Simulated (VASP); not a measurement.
# Which native defect does ZrC form most easily?, part 5 of 6

Aim: formation energies of the vacancies and antisites of ZrC, in the two limits of its composition. The start is a cell from a database of measured crystal structures.

VASP 6.6.1, plane waves and PAW; the level of theory is named at each step.

So far, formation energy of the neutral defect (eV): step 7 (energies of this defect, 53 atoms, defect vacancy, element …) 9.65.

The database entry behind the starting cell differs from later determinations by our own check (an axis about 0.7 % long against later determinations), so it need not match the best structure at ambient conditions.

## (8) Relaxing the defect, 53 atoms, defect C vacancy

This step: PBEsol; plane waves and PAW (Zr_sv, C) (VASP 6.6.1).

System of this step: Zr27C26. The cell holds 53 atoms: 27 Zr and 26 C. Cell: a = 9.910 Å, b = 9.910 Å, c = 9.910 Å, α = 60.0°, β = 60.0°, γ = 60.0°. It derives from ZrC. Nearest the centre at fractional (0.000, 0.000, 0.000): Zr21 at 2.34 Å, Zr9 at 2.34 Å, Zr25 at 2.34 Å, Zr3 at 2.34 Å, Zr7 at 2.34 Å, Zr19 at 2.34 Å, C29 at 3.30 Å, C32 at 3.30 Å.

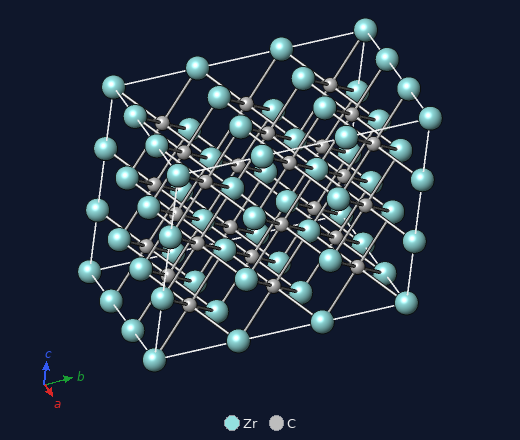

The cell of this step (zirconium light teal, carbon light grey). Bonds to atoms that aren't drawn are left out. Some periodic images of atoms are drawn too.

INCAR

```
SYSTEM = Zr27C26
PREC = Normal
ENCUT = 400
EDIFF = 1E-05
NELM = 120
ISMEAR = 1
SIGMA = 0.2
LREAL = Auto
ALGO = Fast
GGA = PS
NBANDS = 256
LASPH = .TRUE.
LORBIT = 11
LWAVE = .FALSE.
LCHARG = .TRUE.
KPAR = 4
NCORE = 2
IBRION = 2
NSW = 50
ISIF = 2
EDIFFG = -0.03
POTIM = 0.4
MAXMIX = 40
ISYM = 2
```

POSCAR

```
Zr27C26
1.0
    0.0000000000      7.0072393374      7.0072393374
    7.0072393374      0.0000000000      7.0072393374
    7.0072393374      7.0072393374      0.0000000000
Zr C
27 26
Direct
    0.1666666700      0.1666666700      0.1666666700
    0.1666666700      0.1666666700      0.5000000000
    0.1666666700      0.1666666700      0.8333333300
    0.1666666700      0.5000000000      0.1666666700
    0.1666666700      0.5000000000      0.5000000000
    0.1666666700      0.5000000000      0.8333333300
    0.1666666700      0.8333333300      0.1666666700
    0.1666666700      0.8333333300      0.5000000000
    0.1666666700      0.8333333300      0.8333333300
    0.5000000000      0.1666666700      0.1666666700
    0.5000000000      0.1666666700      0.5000000000
    0.5000000000      0.1666666700      0.8333333300
    0.5000000000      0.5000000000      0.1666666700
    0.5000000000      0.5000000000      0.5000000000
    0.5000000000      0.5000000000      0.8333333300
    0.5000000000      0.8333333300      0.1666666700
    0.5000000000      0.8333333300      0.5000000000
    0.5000000000      0.8333333300      0.8333333300
    0.8333333300      0.1666666700      0.1666666700
    0.8333333300      0.1666666700      0.5000000000
    0.8333333300      0.1666666700      0.8333333300
    0.8333333300      0.5000000000      0.1666666700
    0.8333333300      0.5000000000      0.5000000000
    0.8333333300      0.5000000000      0.8333333300
    0.8333333300      0.8333333300      0.1666666700
    0.8333333300      0.8333333300      0.5000000000
    0.8333333300      0.8333333300      0.8333333300
    0.0000000000      0.0000000000      0.3333333300
    0.0000000000      0.0000000000      0.6666666700
    0.0000000000      0.3333333300      0.0000000000
    0.0000000000      0.3333333300      0.3333333300
    0.0000000000      0.3333333300      0.6666666700
    0.0000000000      0.6666666700      0.0000000000
    0.0000000000      0.6666666700      0.3333333300
    0.0000000000      0.6666666700      0.6666666700
    0.3333333300      0.0000000000      0.0000000000
    0.3333333300      0.0000000000      0.3333333300
    0.3333333300      0.0000000000      0.6666666700
    0.3333333300      0.3333333300      0.0000000000
    0.3333333300      0.3333333300      0.3333333300
    0.3333333300      0.3333333300      0.6666666700
    0.3333333300      0.6666666700      0.0000000000
    0.3333333300      0.6666666700      0.3333333300
    0.3333333300      0.6666666700      0.6666666700
    0.6666666700      0.0000000000      0.0000000000
    0.6666666700      0.0000000000      0.3333333300
    0.6666666700      0.0000000000      0.6666666700
    0.6666666700      0.3333333300      0.0000000000
    0.6666666700      0.3333333300      0.3333333300
    0.6666666700      0.3333333300      0.6666666700
    0.6666666700      0.6666666700      0.0000000000
    0.6666666700      0.6666666700      0.3333333300
    0.6666666700      0.6666666700      0.6666666700
```

KPOINTS

```
Automatic mesh
0
Gamma
3 3 3
0 0 0
```

Potentials, in the order of the species: Zr_sv and C (PBE family, release 64).

On the command line:

```sh
> mpirun -np 8 vasp_std
```

The program printed:

```text
[... set-up lines as in an earlier step ...]
 entering main loop
       N       E                     dE             d eps       ncg     rms          rms(c)
DAV:   1     0.377220845613E+04    0.37722E+04   -0.19441E+05  2064   0.140E+03
DAV:   2    -0.182335891849E+03   -0.39545E+04   -0.38112E+04  2320   0.449E+02
DAV:   3    -0.596474081957E+03   -0.41414E+03   -0.40570E+03  3008   0.116E+02
DAV:   4    -0.629989582280E+03   -0.33516E+02   -0.33448E+02  2936   0.288E+01
DAV:   5    -0.632335791534E+03   -0.23462E+01   -0.23459E+01  2872   0.648E+00    0.112E+02
RMM:   6    -0.543938811531E+03    0.88397E+02   -0.46837E+02  2303   0.274E+01    0.513E+01
RMM:   7    -0.543446039102E+03    0.49277E+00   -0.52074E+01  2521   0.110E+01    0.236E+01
RMM:   8    -0.544031410522E+03   -0.58537E+00   -0.15082E+01  2861   0.488E+00    0.413E+00
RMM:   9    -0.544174589415E+03   -0.14318E+00   -0.28742E+00  2886   0.219E+00    0.287E+00
RMM:  10    -0.544253894144E+03   -0.79305E-01   -0.89689E-01  3133   0.131E+00    0.126E+00
RMM:  11    -0.544281829997E+03   -0.27936E-01   -0.35869E-01  3190   0.865E-01    0.407E-01
RMM:  12    -0.544289665111E+03   -0.78351E-02   -0.11968E-01  3364   0.453E-01    0.211E-01
RMM:  13    -0.544294481269E+03   -0.48162E-02   -0.54693E-02  3524   0.271E-01    0.897E-02
WARNING in EDDRMM: call to ZHEGV failed, returncode =   8  4    202
RMM:  14    -0.544296263679E+03   -0.17824E-02   -0.18627E-02  3629   0.161E-01    0.570E-02
RMM:  15    -0.544297065643E+03   -0.80196E-03   -0.81110E-03  3550   0.105E-01    0.293E-02
RMM:  16    -0.544297416035E+03   -0.35039E-03   -0.35376E-03  3425   0.744E-02    0.901E-03
RMM:  17    -0.544297604865E+03   -0.18883E-03   -0.18743E-03  3187   0.506E-02    0.121E-02
WARNING in EDDRMM: call to ZHEGV failed, returncode =   6  3    116
WARNING in EDDRMM: call to ZHEGV failed, returncode =   6  3    118
RMM:  18    -0.544297692762E+03   -0.87897E-04   -0.83936E-04  2893   0.364E-02    0.444E-03
WARNING in EDDRMM: call to ZHEGV failed, returncode =   6  3     36
RMM:  19    -0.544297741089E+03   -0.48327E-04   -0.47927E-04  2539   0.260E-02    0.225E-03
RMM:  20    -0.544297763152E+03   -0.22063E-04   -0.26305E-04  2448   0.199E-02    0.135E-02
RMM:  21    -0.544297786030E+03   -0.22878E-04   -0.15246E-04  2278   0.192E-02    0.228E-02
RMM:  22    -0.544297786154E+03   -0.12472E-06   -0.10855E-04  2227   0.164E-02    0.650E-03
WARNING in EDDRMM: call to ZHEGV failed, returncode =   6  3    123
RMM:  23    -0.544297794470E+03   -0.83153E-05   -0.87989E-05  1713   0.111E-02
   1 F= -.54429779E+03 E0= -.54429522E+03  d E =-.544298E+03
 curvature:   0.00 expect dE= 0.000E+00 dE for cont linesearch  0.000E+00
 trial: gam= 0.00000 g(F)=  0.954E+00 g(S)=  0.000E+00 ort = 0.000E+00 (trialstep = 0.100E+01)
 search vector abs. value=  0.954E+00
 bond charge predicted
       N       E                     dE             d eps       ncg     rms          rms(c)
DAV:   1    -0.544371371188E+03   -0.73585E-01   -0.16757E+02  2136   0.302E+01    0.335E+00
RMM:   2    -0.549879405030E+03   -0.55080E+01   -0.19164E+01  2354   0.136E+01    0.394E+01
RMM:   3    -0.546205877605E+03    0.36735E+01   -0.27766E+00  2350   0.509E+00    0.203E+01
RMM:   4    -0.547246348810E+03   -0.10405E+01   -0.10735E+00  2881   0.213E+00    0.287E+01
RMM:   5    -0.545193904134E+03    0.20524E+01   -0.19862E+00  2452   0.458E+00    0.128E+01
RMM:   6    -0.544838799072E+03    0.35511E+00   -0.10904E+00  2509   0.308E+00    0.453E+00
RMM:   7    -0.545494617777E+03   -0.65582E+00   -0.11923E+00  2201   0.350E+00    0.153E+01
RMM:   8    -0.545093782497E+03    0.40084E+00   -0.14029E-01  2186   0.123E+00    0.989E+00
RMM:   9    -0.544842509435E+03    0.25127E+00   -0.47411E-01  2535   0.215E+00    0.399E+00
RMM:  10    -0.544818572832E+03    0.23937E-01   -0.30004E-01  2636   0.136E+00    0.871E-01
RMM:  11    -0.544824680470E+03   -0.61076E-02   -0.50576E-02  2891   0.344E-01    0.784E-01
RMM:  12    -0.544826331408E+03   -0.16509E-02   -0.12957E-02  2774   0.160E-01    0.918E-01
RMM:  13    -0.544830378183E+03   -0.40468E-02   -0.50406E-03  2689   0.169E-01    0.128E+00
RMM:  14    -0.544827026519E+03    0.33517E-02   -0.61509E-03  2578   0.226E-01    0.516E-01
RMM:  15    -0.544826877785E+03    0.14873E-03   -0.37248E-03  2885   0.138E-01    0.270E-01
RMM:  16    -0.544826945671E+03   -0.67886E-04   -0.79317E-04  2988   0.505E-02    0.197E-01
WARNING in EDDRMM: call to ZHEGV failed, returncode =   8  4    120
WARNING in EDDRMM: call to ZHEGV failed, returncode =   8  4    121
WARNING in EDDRMM: call to ZHEGV failed, returncode =   6  3    122
WARNING in EDDRMM: call to ZHEGV failed, returncode =   6  3    182
RMM:  17    -0.544826876775E+03    0.68896E-04   -0.37319E-04  2644   0.444E-02    0.112E-01
RMM:  18    -0.544826857590E+03    0.19185E-04   -0.22695E-04  2711   0.269E-02    0.489E-02
RMM:  19    -0.544826851859E+03    0.57306E-05   -0.72813E-05  2142   0.182E-02
   2 F= -.54482685E+03 E0= -.54482130E+03  d E =-.529057E+00
[...]
WARNING in EDDRMM: call to ZHEGV failed, returncode =   6  3    142
[...]
3 F= -.54483156E+03 E0= -.54482557E+03  d E =-.533762E+00
 curvature:  -0.55 expect dE=-0.918E-02 dE for cont linesearch -0.158E-05
 trial: gam= 0.01571 g(F)=  0.166E-01 g(S)=  0.000E+00 ort = 0.165E-02 (trialstep = 0.102E+01)
 search vector abs. value=  0.169E-01
 bond charge predicted
       N       E                     dE             d eps       ncg     rms          rms(c)
DAV:   1    -0.544833231425E+03   -0.16810E-02   -0.30967E+00  2208   0.456E+00    0.234E-01
RMM:   2    -0.544839873056E+03   -0.66416E-02   -0.67731E-02  2282   0.709E-01    0.799E-01
RMM:   3    -0.544846477028E+03   -0.66040E-02   -0.37061E-02  2757   0.488E-01    0.101E+00
RMM:   4    -0.544839401954E+03    0.70751E-02   -0.15032E-02  2404   0.318E-01    0.437E-01
RMM:   5    -0.544839851183E+03   -0.44923E-03   -0.96497E-03  3116   0.137E-01    0.298E-01
RMM:   6    -0.544839757781E+03    0.93402E-04   -0.12160E-03  3096   0.649E-02    0.177E-01
RMM:   7    -0.544839866517E+03   -0.10874E-03   -0.99029E-04  3158   0.486E-02    0.159E-01
RMM:   8    -0.544839776392E+03    0.90124E-04   -0.35712E-04  3116   0.433E-02    0.622E-02
WARNING in EDDRMM: call to ZHEGV failed, returncode =   6  3    141
RMM:   9    -0.544839779422E+03   -0.30301E-05   -0.18820E-04  2987   0.211E-02    0.528E-02
RMM:  10    -0.544839793526E+03   -0.14103E-04   -0.82527E-05  2273   0.134E-02    0.331E-02
RMM:  11    -0.544839794384E+03   -0.85831E-06   -0.29599E-05  1600   0.956E-03
   4 F= -.54483979E+03 E0= -.54483350E+03  d E =-.823827E-02
 trial-energy change:   -0.008238  1 .order   -0.008291   -0.017004    0.000422
 step:   0.9951(harm=  0.9956)  dis= 0.00418  next Energy=  -544.839800 (dE=-0.824E-02)
 reached required accuracy - stopping structural energy minimisation
```

The job ended after 4.2 min (8 MPI ranks of AMD EPYC 7R43, shared host; peak memory 2.9 GiB).

From OUTCAR (step 8):

```text
   NELECT =     428.0000    total number of electrons

 E-fermi :   9.6090

 k-point     1 :       0.0000    0.0000    0.0000
  band No.  band energies     occupation
    ...
    212       9.3912      2.06410
    213       9.3915      2.06395
    214       9.3922      2.06358
    215       9.3925      2.06343
    216       9.3925      2.06343
    217      10.2165     -0.00015
    218      10.2170     -0.00015
    219      10.2170     -0.00015
    220      10.6860     -0.00000
    221      10.6860     -0.00000
    ...

  Total       -3.1591159     -3.1591159     -3.1591159     -0.0000000     -0.0000000     -0.0000000
  in kB       -7.3553830     -7.3553830     -7.3553830     -0.0000000     -0.0000000     -0.0000000
  external PRESSURE =      -7.3553830 kB  Pullay stress =       0.0000000 kB

 POSITION                                       TOTAL-FORCE (eV/Angst)
 -----------------------------------------------------------------------------------
      2.33277      2.33277      2.33277         0.008846      0.008846      0.008846
      4.67447      4.67447      2.33277        -0.008846     -0.008846      0.008846
      7.00724      7.00724      2.41765         0.000000      0.000000      0.019647
      4.67447      2.33277      4.67447        -0.008846      0.008846     -0.008846
      7.00724      4.67127      4.67127         0.000000      0.007978      0.007978
      9.34321      7.00724      4.67127        -0.007978      0.000000      0.007978
      7.00724      2.41765      7.00724         0.000000      0.019647      0.000000
      9.34321      4.67127      7.00724        -0.007978      0.007978      0.000000
     11.59683      7.00724      7.00724        -0.019647      0.000000      0.000000
      2.33277      4.67447      4.67447         0.008846     -0.008846     -0.008846
      4.67127      7.00724      4.67127         0.007978      0.000000      0.007978
      7.00724      9.34321      4.67127         0.000000     -0.007978      0.007978
      4.67127      4.67127      7.00724         0.007978      0.007978      0.000000
      7.00724      7.00724      7.00724         0.000000      0.000000      0.000000
      9.34321      9.34321      7.00724        -0.007978     -0.007978      0.000000
      7.00724      4.67127      9.34321         0.000000      0.007978     -0.007978
      9.34321      7.00724      9.34321        -0.007978      0.000000     -0.007978
     11.68171      9.34001      9.34001        -0.008846      0.008846      0.008846
      2.41765      7.00724      7.00724         0.019647      0.000000      0.000000
      4.67127      9.34321      7.00724         0.007978     -0.007978      0.000000
      7.00724     11.59683      7.00724         0.000000     -0.019647      0.000000
      4.67127      7.00724      9.34321         0.007978      0.000000     -0.007978
      7.00724      9.34321      9.34321         0.000000     -0.007978     -0.007978
      9.34001     11.68171      9.34001         0.008846     -0.008846      0.008846
[...]
-----------------------------------------------------------------------------------
    total drift:                               -0.000000     -0.000000     -0.000000

  FREE ENERGIE OF THE ION-ELECTRON SYSTEM (eV)
  ---------------------------------------------------
  free  energy   TOTEN  =      -544.8397943842 eV

  energy  without entropy=     -544.8209183728  energy(sigma->0) =     -544.83350238

[... 8 parts as in an earlier step ...]

[... 8 further parts left out ...]
```

The steps of the relaxation:

```csv
step,energy less that of the first step (eV),largest force (eV/Å)
1,0.0000,1.8440
2,-0.5291,0.2246
3,-0.5338,0.1559
4,-0.5420,0.0218
```

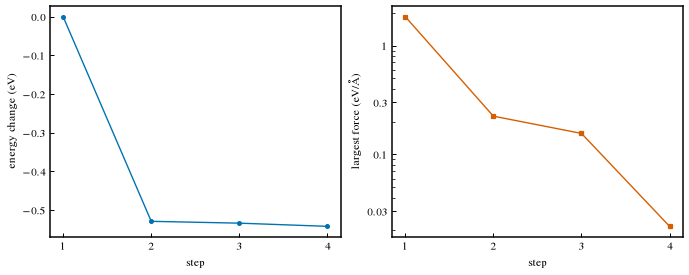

Energy and largest force along the relaxation.

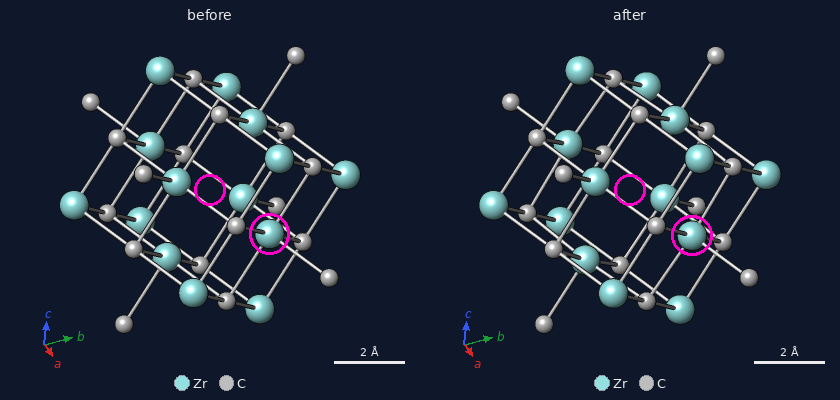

Before and after: the atoms that start within 5 Å of the centre. Zr3, which moves most, is ringed if it is among them. A ring with no atom in it marks the empty centre.

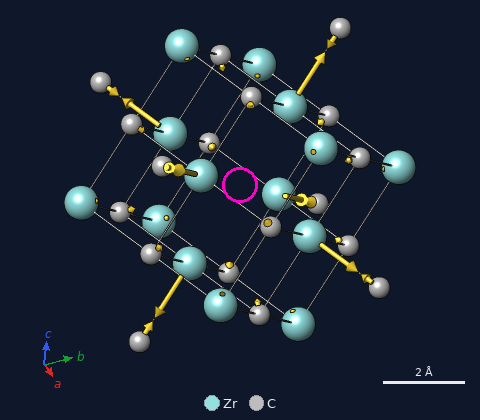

Displacements in the relaxation near the centre, exaggerated; the longest in the cell stands for 0.08 Å. A ring marks the centre wherever it is empty.

The atoms that moved most (Å):

```csv
atom,dx,dy,dz,length
Zr3,0.000,0.000,0.082,0.082
Zr7,0.000,0.082,0.000,0.082
Zr19,0.082,0.000,0.000,0.082
Zr9,-0.082,0.000,0.000,0.082
Zr21,0.000,-0.082,0.000,0.082
Zr25,0.000,0.000,-0.082,0.082
C44,0.026,0.000,0.000,0.026
C43,0.000,-0.026,0.000,0.026
```

This step gave:

- electronic cycles: 61
- electrons: 428
- free energy (TOTEN): -544.8398 eV
- energy at zero smearing: -544.8335 eV
- Fermi energy: 9.609 eV

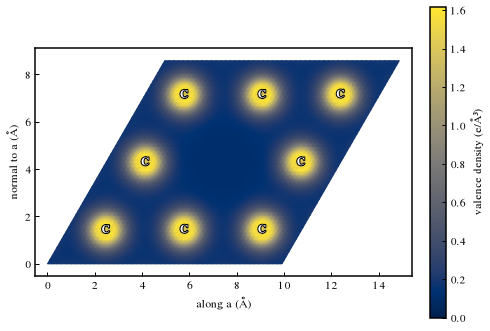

Valence density in the ac plane at fractional y = 0.000, through the centre, with atoms of C within 0.45 Å of it. It is the smooth field of the valence electrons, not physical close to the nuclei.

The run ended after 4 ionic steps, 0.542 eV below its first step, once the forces on the free atoms met EDIFFG = -0.03.

The 6 first neighbours (Zr) lie 2.34 Å from the site in the perfect crystal and 2.42 Å on average after the relaxation (+3.5 %).

## (9) Energies of this defect, 53 atoms, defect vacancy, element C

This step: point defect, PBEsol; plane waves and PAW (VASP 6.6.1).

This step runs nothing: it gathers the runs above.

This step gave:

```
formation energy of the neutral defect : 1.132 eV
```

Formation energy:

```csv
formation energy (eV),largest move (Å)
1.132,0.0819
```

The formation energy is the energy of the relaxed defect cell less that of the perfect cell, with each removed atom booked to its reference and each added atom taken from it.

References, in eV an atom: C -9.632 (crystal Fd-3m) and Zr -9.083 (crystal P6_3/mmc). They were run at the supercell's cutoff and functional, without U, and count each element from its own phase.

(Part 5 of 6 ends here.)

[Lines on the potential files, build, host, timing and source positions are cut from VASP's logs without a mark.]

[Logs are printed without paths, hosts, clocks, repeated set-up lines and the standing remarks that a program may print on its own settings, such as how far it seeks lower states.]

[Hosts, paths, dates, database ids (printed as entryN), source tags and the programs' standing remarks are cut or masked in the printed files.]

[Runs that stopped without an error message from VASP are left out.]

[In band tables of VASP the shares of atoms and orbitals are scaled to a sum of 1 inside the atoms' spheres.]
